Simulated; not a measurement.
## Single-point calculation of BHIBr

- system: BHIBr
- method: RKS PBE-D4/def2-TZVPP

The geometry comes from this level: PBE0-D4/def2-TZVP.

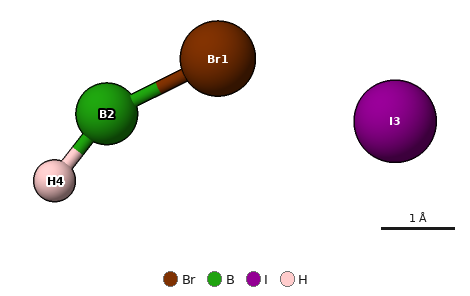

*The structure as given in the input (ball-and-stick view, seen at a tilt; atoms are numbered from 1 in the order of the input).*

Bond lengths as drawn: B–Br 1.76 Å and B–H 1.18 Å.

Input:
```yaml
crystal:
  periodic: [false, false, false]
  atoms:
    - {symbol: Br, position_ang: [0.886660, 0.436646, 1.377676]}
    - {symbol: B, position_ang: [-0.343291, 0.336576, 0.119725]}
    - {symbol: I, position_ang: [0.989241, -0.296814, 4.221378]}
    - {symbol: H, position_ang: [-1.426716, 0.046830, -0.244032]}
basis:
  gaussian: {orbitals: def2-TZVPP}
hamiltonian: {xc: pbe, dispersion: d4}
```

Run on 2 threads of Arm Neoverse V1, 23 GiB of memory available, shared host.

Launched with:
```bash
dft run in.yaml --threads 2 --pin off --events-out ev --progress --plain --max-ram 4352MiB
```

Output:
```
Functional definition: PBE
  name "PBE"
  cite "Perdew, Burke & Ernzerhof, Phys. Rev. Lett. 77, 3865 (1996) doi:10.1103/PhysRevLett.77.3865"
  parent pbe
  parameter kappa = 0.804
  parameter beta = 0.06672455060314922
  exchange = pbe_x(kappa = kappa, mu = beta*pi^2/3)
  correlation = pbe_c(beta = beta)
971 factors; their error is unknown
mean field evaluation 1: about -78823.5497 eV, gradient 3.3e1 eV
mean field evaluation 2: about -78816.7614 eV, gradient 5.9e1 eV
mean field evaluation 4: about -78826.1342 eV, gradient 9.7e0 eV
mean field evaluation 8: about -78826.4603 eV, gradient 8.7e-2 eV
mean field evaluation 16: about -78826.4286 eV, gradient 1.4e-4 eV
mean field evaluation 32: about -78818.7581 eV, gradient 1.1e0 eV
mean field -78826.42855997 eV, -2896.8178191066 hartree, gradient 3.6e-5 eV, S^2 0.000000; 3 other end points of the search recorded, 0 dependent functions left out
reference -78826.42859730 eV, -2896.8178204783 hartree; 33, 33 occupied and 110, 110 virtual orbitals, 971 factors
Total energy: -78826.52872789 eV, -2896.8215002099 hartree
```

Summary:

- outcome: converged
- total energy: −78826.5287 eV
- mean-field energy: −78826.4286 eV
- dispersion energy: −0.1001 eV
- SCF solution under orbital rotations: stable
- wall time: 4.7 s (CPU time 9.1 s)
- peak memory: 0.24 GiB
